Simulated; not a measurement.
**Run report: NiI2, single-point calculation**

System: NiI2 (R-3m, 3 atoms in the cell).
Method: DFT, PBEsol, PAW with the program's default frozen-core files, scalar-relativistic, spin-polarised.

The structure derives from an entry of the Crystallography Open Database. It belongs to a series of runs on one base structure; here: free moments from the typed start, PAW files. Figures and captions count atoms from 1; the log counts them from 0 in places.

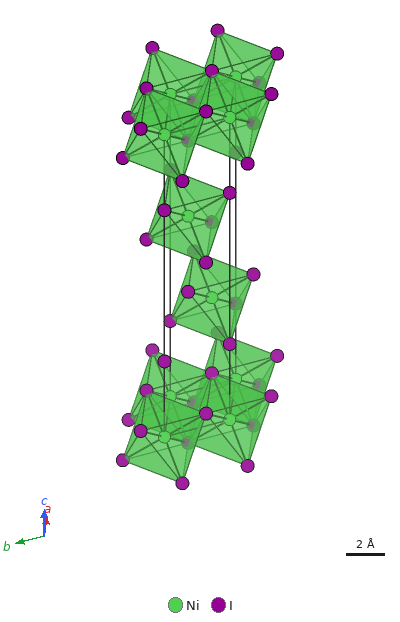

Fig. 1: The structure (polyhedral view of the cell 3 times as large as that of the calculation, set on its symmetry axes, seen at an oblique angle; polyhedra are completed across the faces of the cell). An atom can appear more than once, as a periodic image.

Input file
```yaml
crystal:
  lattice:
    - [1.946, 1.1235236238, 6.5446666667]
    - [-1.946, 1.1235236238, 6.5446666667]
    - [0.0, -2.2470472477, 6.5446666667]
  atoms:
    - { symbol: Ni, position: [0.0, 0.0, 0.0], spin: 1.5 }
    - { symbol: I, position: [0.25, 0.25, 0.25] }
    - { symbol: I, position: [0.75, 0.75, 0.75] }
magnetization:
  spin_polarized: true
kpoints:
  mp_grid: { grid: [10, 10, 10] }
scf:
  occupations: { method: fermi_dirac, width: 0.1 }
  lower_state_search: "off"
hamiltonian:
  xc: pbesol
  pseudopotentials: { kind: paw }
output:
  forces: true
  stress: true
  eigenvalues: true
```

Launch command:
```bash
dft run input.yaml --threads 2 --pin off --max-ram 6144MiB --backend cpu --events-out ev --progress --plain --runs-dir out
```

The program's output
```
basis.fft_grid_basis auto: the FFT boxes are laid along the combinations [[1, 0, -1], [0, 1, -1], [0, 0, 1]] of the cell's own vectors, 3.892, 3.892 and 6.920 Å long. The dense box has 27×27×48 points. Along the cell's own vectors, as sized, it would have 48×48×48, 3.16 times as many. Of the 12 symmetry operations that the crystal satisfies within crystal.symmetry.tolerance (time reversal apart; of a slab, those that keep its plane) the dense box along the cell's own vectors carries 12, and the one as laid loses 8 of those. basis.fft_grid_basis: typed keeps the cell's own vectors: state it where this run's energies or levels are differenced outside the engine with another run's, or held beside a run that keeps those vectors.
Engine: dft, aarch64-unknown-linux-gnu
Pseudopotentials: kind: paw
Pseudopotential: Ni, paw, valence charge 18, recommended cutoff 420 eV (normal), Ni.paw
Pseudopotential: I, paw, valence charge 17, recommended cutoff 420 eV (normal), I.paw
Functional definition: PBEsol
  exchange = pbesol_x
  correlation = pbesol_c
Crystal: 3 atoms, lattice volume = 85.855 Å³
Basis set: ecut = 420 eV, 1713 PW (Γ), FFT grids on a1−a3, a2−a3, a3, exchange–correlation on 54×54×96 points (8 copies of the dense FFT grid, shifted against one another)
Bands: 33, of which v1, the nominal top of the filled ones, is band 26 counted from 1 (25 counted from 0)
Symmetry: 12 space group operations
Space group: R-3m (ITA 166), of the structure as read, at distance tolerance 4.4e-5 Å
Magnetic group: BNS 166.97 (UNI 1327), of the structure as read, at distance tolerance 4.4e-5 Å
k-points: 116 of 1000
Non-local potential: Ni, projectors of the file, l = 0: 3, l = 1: 2, l = 2: 3, l = 3: 1
Non-local potential: I, projectors of the file, l = 0: 2, l = 1: 2, l = 2: 2, l = 3: 2
PAW form: soft (Blöchl's): semilocal exchange-correlation on the pseudo side does not see the compensation charge
PAW frozen core: Ni, regenerated for the run's functional, and the local potential with it (the file was generated under x = pbe(κ = 0.804, μ = 0.2195149727645171), c = pbe(β = 0.06672455060314922))
PAW frozen core: I, regenerated for the run's functional, and the local potential with it (the file was generated under x = pbe(κ = 0.804, μ = 0.2195149727645171), c = pbe(β = 0.06672455060314922))
PAW one-centre angular grid: Ni, 590 points (default); XC on 64 Gauss nodes
PAW one-centre angular grid: I, 590 points (default); XC on 64 Gauss nodes
Initial density: superposition of atomic densities (chi_scale 0.1, normalization cell, long waves kept (reshape's long-wave potential 0.11 eV rms))
Starting moments: Σ|m| = 1.5 μB on 1 of 3 sites
Initial wavefunctions: pseudopotential atomic-orbital guess
Functional: x = pbesol(κ = 0.804, μ = 0.12345679012345678), c = pbesol(β = 0.046)
SCF iter   1: F=—  HF=-20676.924685 eV  |F-HF|=—  |Δ(HF+E_count)|=         —  Δρ=1.79e-1 (↑4.44e-2 ↓1.79e-1)  dr2=4.76e1  dr2_m=3.76e0  M=0.179 μB ∫|m|=0.202 μB  β_m=0.30  ethr=3.10e-3  ⟨swp⟩=7.8  Hψ=34813  notcnv=0
preconditioner: auto → Kerker (q_TF=auto, 2.510 Å⁻¹)  [metal: Δε(μ)=0.001 eV  Ē_g=10.984 eV  σ=0.100 eV  W_gap=0.00  n_scr=28 (ndim 8)  ℏωp=19.6 eV  f_vac=0.045  D(μ)=3.36/eV (n_scr^D=28)]
spin=Collinear: Kerker preconditioning applied to the charge; magnetization (m = ρ↑ − ρ↓) channel mixes plain (no charge-response kernel on spin).
SCF iter   2: F=—  HF=-20670.979896 eV  |F-HF|=—  |Δ(HF+E_count)|=    5.94e0  Δρ=3.97e-2 (↑3.97e-2 ↓2.85e-2)  dr2=3.71e0  dr2_m=3.64e-1  M=0.874 μB ∫|m|=0.889 μB  β_m=0.30  ethr=3.10e-3  ⟨swp⟩=3.3  Hψ=19731  notcnv=0  defer=279
SCF iter   3: F=—  HF=-20670.251559 eV  |F-HF|=—  |Δ(HF+E_count)|=   7.28e-1  Δρ=3.73e-2 (↑1.61e-2 ↓3.73e-2)  dr2=4.22e0  dr2_m=3.69e-1  M=0.724 μB ∫|m|=0.747 μB  β_m=0.30  ethr=3.10e-3  ⟨swp⟩=2.1  Hψ=15656  notcnv=0  defer=281
SCF iter   4: F=—  HF=-20670.225345 eV  |F-HF|=—  |Δ(HF+E_count)|=   2.62e-2  Δρ=8.05e-2 (↑1.78e-2 ↓8.05e-2)  dr2=6.91e0  dr2_m=9.71e-1  M=1.686 μB ∫|m|=1.697 μB  β_m=1.00  ethr=3.10e-3  ⟨swp⟩=3.8  Hψ=14005  notcnv=0  defer=290
SCF iter   5: F=—  HF=-20669.441975 eV  |F-HF|=—  |Δ(HF+E_count)|=   7.83e-1  Δρ=1.99e-2 (↑1.69e-2 ↓1.99e-2)  dr2=2.12e-1  dr2_m=2.50e-1  M=1.493 μB ∫|m|=1.516 μB  β_m=0.30  ethr=3.10e-3  ⟨swp⟩=3.0  Hψ=13120  notcnv=0  defer=269
SCF iter   6: F=—  HF=-20669.523329 eV  |F-HF|=—  |Δ(HF+E_count)|=   8.14e-2  Δρ=4.10e-2 (↑5.76e-3 ↓4.10e-2)  dr2=1.23e0  dr2_m=2.88e-1  M=1.356 μB ∫|m|=1.387 μB  β_m=0.30  ethr=4.07e-4  ⟨swp⟩=3.0  Hψ=17778  notcnv=0  defer=287
SCF iter   7: F=—  HF=-20669.587152 eV  |F-HF|=—  |Δ(HF+E_count)|=   6.38e-2  Δρ=1.64e-2 (↑4.09e-3 ↓1.64e-2)  dr2=2.48e-1  dr2_m=3.64e-2  M=1.491 μB ∫|m|=1.522 μB  β_m=1.00  ethr=4.07e-4  ⟨swp⟩=2.0  Hψ=10055  notcnv=0  defer=287
SCF iter   8: F=—  HF=-20669.676452 eV  |F-HF|=—  |Δ(HF+E_count)|=   8.93e-2  Δρ=8.85e-3 (↑8.85e-3 ↓8.72e-3)  dr2=2.47e-1  dr2_m=1.66e-4  M=1.504 μB ∫|m|=1.546 μB  β_m=0.30  ethr=4.07e-4  ⟨swp⟩=2.0  Hψ=9792  notcnv=0  defer=290
SCF iter   9: F=—  HF=-20669.668637 eV  |F-HF|=—  |Δ(HF+E_count)|=   7.82e-3  Δρ=7.82e-3 (↑7.82e-3 ↓1.69e-3)  dr2=3.59e-2  dr2_m=1.63e-2  M=1.589 μB ∫|m|=1.631 μB  β_m=1.00  ethr=4.07e-4  ⟨swp⟩=1.1  Hψ=7586  notcnv=0  defer=290
SCF iter  10: F=—  HF=-20669.667339 eV  |F-HF|=—  |Δ(HF+E_count)|=   1.30e-3  Δρ=4.61e-3 (↑4.61e-3 ↓1.17e-3)  dr2=1.06e-2  dr2_m=6.13e-3  M=1.647 μB ∫|m|=1.692 μB  β_m=1.00  ethr=6.90e-5  ⟨swp⟩=1.0  Hψ=7569  notcnv=0  defer=289
SCF iter  11: F=—  HF=-20669.670425 eV  |F-HF|=—  |Δ(HF+E_count)|=   3.09e-3  Δρ=2.65e-3 (↑2.43e-3 ↓2.65e-3)  dr2=1.65e-4  dr2_m=5.02e-3  M=1.698 μB ∫|m|=1.743 μB  β_m=1.00  ethr=2.04e-5  ⟨swp⟩=1.1  Hψ=7384  notcnv=0  defer=289
SCF iter  12: F=—  HF=-20669.674218 eV  |F-HF|=—  |Δ(HF+E_count)|=   3.79e-3  Δρ=3.60e-3 (↑7.67e-4 ↓3.60e-3)  dr2=7.45e-3  dr2_m=3.61e-3  M=1.740 μB ∫|m|=1.787 μB  β_m=1.00  ethr=3.17e-7  ⟨swp⟩=2.1  Hψ=13660  notcnv=0  defer=289
SCF iter  13: F=—  HF=-20669.677176 eV  |F-HF|=—  |Δ(HF+E_count)|=   2.96e-3  Δρ=9.52e-4 (↑2.97e-4 ↓9.52e-4)  dr2=1.19e-3  dr2_m=1.24e-4  M=1.753 μB ∫|m|=1.802 μB  β_m=0.30  ethr=3.17e-7  ⟨swp⟩=2.6  Hψ=13984  notcnv=0  defer=289
Mixer restart at iter 13: flushing history
spin-set hold released at iteration 13 (site moments contracting): the magnetisation degrees of freedom join the quasi-Newton model from the next iteration; the mixer history was flushed
SCF iter  14: F=—  HF=-20669.683318 eV  |F-HF|=—  |Δ(HF+E_count)|=   6.14e-3  Δρ=9.31e-4 (↑5.78e-4 ↓9.31e-4)  dr2=4.22e-4  dr2_m=4.06e-4  M=1.764 μB ∫|m|=1.814 μB  β_m=0.64  ethr=3.17e-7  ⟨swp⟩=2.0  Hψ=13578  notcnv=0  defer=288
SCF iter  15: F=—  HF=-20669.691810 eV  |F-HF|=—  |Δ(HF+E_count)|=   8.49e-3  Δρ=4.39e-3 (↑3.74e-4 ↓4.39e-3)  dr2=1.40e-2  dr2_m=4.02e-3  M=1.819 μB ∫|m|=1.873 μB  β_m=0.44  ethr=3.17e-7  ⟨swp⟩=3.0  Hψ=14592  notcnv=0  defer=288  recentre
SCF iter  16: F=—  HF=-20669.690118 eV  |F-HF|=—  |Δ(HF+E_count)|=   1.69e-3  Δρ=7.35e-4 (↑7.35e-4 ↓2.76e-4)  dr2=1.16e-4  dr2_m=1.79e-4  M=1.794 μB ∫|m|=1.848 μB  β_m=0.65  ethr=3.17e-7  ⟨swp⟩=2.5  Hψ=15164  notcnv=0  defer=288
SCF iter  17: F=—  HF=-20669.690569 eV  |F-HF|=—  |Δ(HF+E_count)|=   4.51e-4  Δρ=2.42e-4 (↑6.48e-5 ↓2.42e-4)  dr2=3.87e-5  dr2_m=9.28e-6  M=1.808 μB ∫|m|=1.865 μB  β_m=0.82  ethr=2.23e-7  ⟨swp⟩=2.0  Hψ=13757  notcnv=0  defer=288
SCF iter  18: F=—  HF=-20669.690568 eV  |F-HF|=—  |Δ(HF+E_count)|=   1.02e-6  Δρ=1.49e-4 (↑4.34e-5 ↓1.49e-4)  dr2=2.04e-5  dr2_m=2.66e-6  M=1.808 μB ∫|m|=1.865 μB  β_m=0.91  ethr=7.44e-8  ⟨swp⟩=1.0  Hψ=7371  notcnv=0  defer=288
SCF iter  19: F=—  HF=-20669.690566 eV  |F-HF|=—  |Δ(HF+E_count)|=   1.56e-6  Δρ=4.67e-5 (↑5.12e-6 ↓4.67e-5)  dr2=2.11e-6  dr2_m=4.21e-7  M=1.809 μB ∫|m|=1.866 μB  β_m=0.96  ethr=3.92e-8  ⟨swp⟩=2.0  Hψ=8912  notcnv=0  defer=288
SCF iter  20: F=—  HF=-20669.690566 eV  |F-HF|=—  |Δ(HF+E_count)|=   2.06e-8  Δρ=2.98e-5 (↑8.53e-6 ↓2.98e-5)  dr2=1.17e-6  dr2_m=9.64e-8  M=1.809 μB ∫|m|=1.866 μB  β_m=0.77  ethr=4.05e-9  ⟨swp⟩=1.0  Hψ=7368  notcnv=0  defer=288
SCF iter  21: F=-20669.690566 eV  HF=-20669.690566 eV  |F-HF|=7.68e-10  |Δ(HF+E_count)|=   1.04e-7  Δρ=1.81e-6 (↑1.05e-6 ↓1.81e-6)  dr2=7.36e-9  dr2_m=8.39e-10  M=1.809 μB ∫|m|=1.866 μB  ethr=1.92e-10  ⟨swp⟩=12.0  Hψ=38902  notcnv=0
SCF 1 converged in 21 iterations: F = -20669.690566 eV  dr2 = 7.36e-9
  greatest PAW one-centre occupation: 1.002 electrons in one spin orbital (limit 2), on the Ni atom at site 0 (counted from 0), in its partial waves of l = 1
```

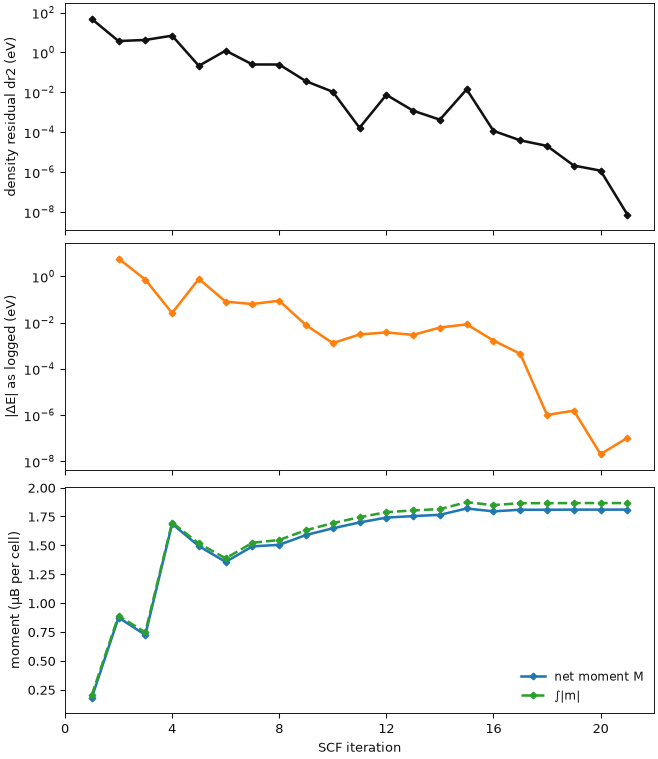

Fig. 2: Convergence of the self-consistent field: density residual dr2, size of the energy change and magnetic moment against the SCF iteration. The residual falls unevenly and jumps up by a factor of two or more 3 times on the way down. The net moment goes from 0.2 to 1.8 μB per cell.

```
SCF converged after 21 iterations
Magnetization: 1.8086 μB (26.9043 up, 25.0957 down)
Absolute magnetization: 1.8670 μB (∫|ρ↑−ρ↓|, with the PAW one-centre terms)
Spin contamination: 0.0115 ħ² per cell (⟨S²⟩ above its minimum at these occupations)
Per-site moments (μB) at R_I (Å): [(1.193839980751107, 1.1465914209511603), (0.1998817668791105, 1.1465914209511603), (0.1998817668791105, 1.1465914209511607)]
Free energy (F): -20669.690566 eV
Harris-Foulkes:  -20669.690566 eV  (|F-HF|=7.68e-10)
Internal energy: -20669.640213 eV  (E = F + TS)
E sigma→0 (E₀):  -20669.665390 eV
Entropy (-TS):   -0.050353 eV (-16.784 meV/atom)
Fermi energy:    8.372426 eV
--- Per-component energies (eV) ---
  E_band       = -1148.297102
  E_kinetic    = 657.139448
  E_local      = -9020.987248  (includes V_loc(G=0)·N_el)
  E_nonlocal   = 467.457914
  E_hartree    = 4238.726125
  E_xc         = -335.308569
  E_vxc        = -361.558665  (∫ρ·V_xc dr)
  E_paw        = -11074.015904  (= ΣΔE_a)
  E_vpaw       = -1367.801180  (= ΣTr[D̂ρ^β])
  E_aug_tail   = 0.000515  (compensation charges beyond the density's cutoff)
  E_ewald      = -5603.674067
  E_core_change = 1.021573  (= ΣΔE_core)
  E_smearing   = -0.050353  (= −TS)
  E_closure    = -0.000000  (closes the sum)
  Σ components = -20669.690566   (vs F -20669.690566, Δ=0.00e0)
--- Forces (eV/Å), atoms counted from 1 ---
  atom   1  Ni    -0.00000000    -0.00000000     0.00000000
  atom   2  I      0.00000000    -0.00000000     1.01840447
  atom   3  I      0.00000000     0.00000000    -1.01840447
  max |Σ_I F_I| component: 2.22e-16 eV/Å
--- Stress (GPa, compression-positive) ---
       -2.811255       0.000000       0.000000
        0.000000      -2.811255       0.000000
        0.000000       0.000000      -5.201860
  P = ⅓ Tr σ = -3.6081 GPa (-36.081 kbar)
--- Band table (eV; the first three rows and the last of 232) ---
  k-point 0 ↑: bands = ["-95.1572", "-55.7804", "-55.6549", "-55.6549", "-36.6259", "-36.6259", "-36.6259", "-36.6259", "-36.6185", "-36.6185", "-36.6171", "-36.6171", "-36.6171", "-36.6164", "-5.3978", "-4.4129", "2.9306", "5.0414", "5.0414", "6.3482", "6.3482", "6.4903", "7.5052", "7.6890", "7.6890", "8.3078", "8.3078", "11.6970", "12.7368", "14.7023", "14.7023", "16.4696", "16.9055"]
  k-point 1 ↑: bands = ["-95.1572", "-55.7804", "-55.6549", "-55.6549", "-36.6259", "-36.6258", "-36.6257", "-36.6256", "-36.6185", "-36.6184", "-36.6172", "-36.6172", "-36.6170", "-36.6163", "-5.3203", "-4.3747", "3.0446", "4.9630", "5.0411", "6.2174", "6.3149", "6.4504", "7.2098", "7.3770", "7.6188", "8.0254", "8.2112", "12.2018", "13.2399", "14.2582", "14.9750", "16.1604", "16.7166"]
  k-point 2 ↑: bands = ["-95.1572", "-55.7804", "-55.6550", "-55.6549", "-36.6258", "-36.6258", "-36.6251", "-36.6251", "-36.6185", "-36.6184", "-36.6175", "-36.6173", "-36.6166", "-36.6160", "-5.1013", "-4.2752", "3.3659", "4.7419", "5.0336", "5.4512", "6.2448", "6.3839", "6.6298", "6.8871", "7.3972", "7.8455", "8.0324", "12.5503", "13.5644", "14.8300", "15.4315", "15.5855", "16.3709"]
  k-point 115 ↓: bands = ["-93.7001", "-54.3050", "-54.2595", "-54.2595", "-36.5824", "-36.5824", "-36.5824", "-36.5824", "-36.5750", "-36.5750", "-36.5749", "-36.5749", "-36.5726", "-36.5726", "-4.9126", "-4.6028", "4.3792", "5.5407", "6.1724", "6.1724", "7.2134", "7.2134", "7.3058", "7.6905", "7.6905", "9.3396", "9.3396", "13.1514", "13.3835", "15.1395", "15.1395", "16.1935", "16.9569"]
```

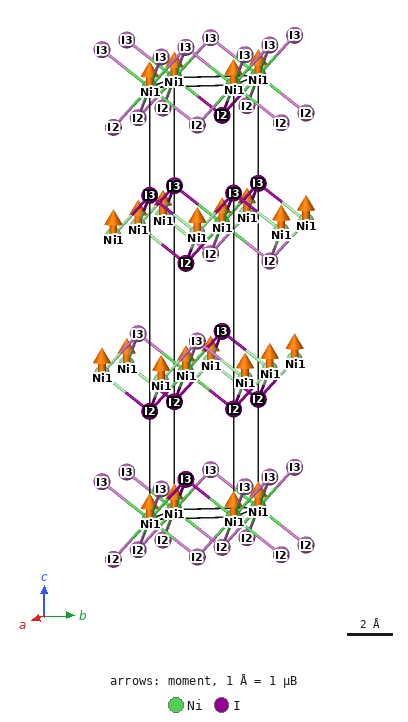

Fig. 3: Magnetic moments of the sites as orange arrows (ball-and-stick view of the cell 3 times as large as that of the calculation, set on its symmetry axes, seen slightly off an axis; neighbours outside the cell are drawn fainter; atoms are numbered from 1 in the order of the input); small moments hardly show. The run is collinear, so the axis drawn is arbitrary. Site moments: Ni1 (1.19 μB); I2, I3 (0.20 μB). They are counted near the atoms and needn't add up to the moment of the cell.

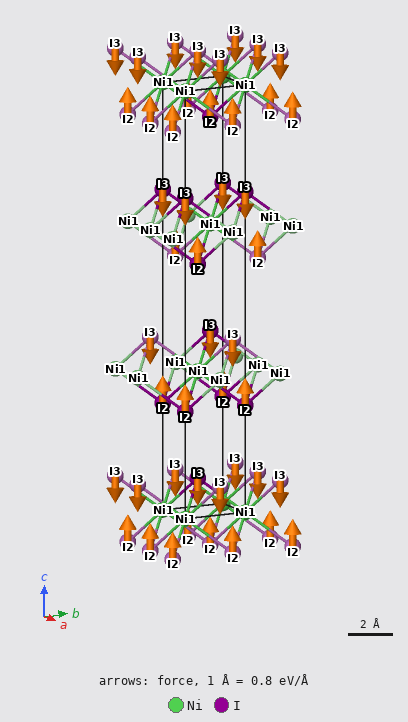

Fig. 4: Forces on the atoms as orange arrows (ball-and-stick view of the cell 3 times as large as that of the calculation, set on its symmetry axes, seen slightly off an axis; neighbours outside the cell are drawn fainter; atoms are numbered from 1 in the order of the input). The largest act on I2, I3 (1.02 eV/Å). The geometry is not a stationary point of this energy.

Results in brief

| quantity | value |
| --- | --- |
| outcome | converged |
| space group (tolerance 0.01 Å) | R-3m (166) |
| electrons treated | 52 |
| free energy | −20669.6906 eV |
| Fermi energy | 8.372 eV |
| net moment of the cell | 1.81 μB |
| integrated absolute moment | 1.87 μB |
| pressure | −3.61 GPa |
| largest force (length of the vector) | 1.018 eV/Å |
| hardware | 2 threads of Arm Neoverse V2, 24 GiB of memory available, shared host |
| wall time | 35 s (CPU time 69 s) |
| peak memory | 0.68 GiB |
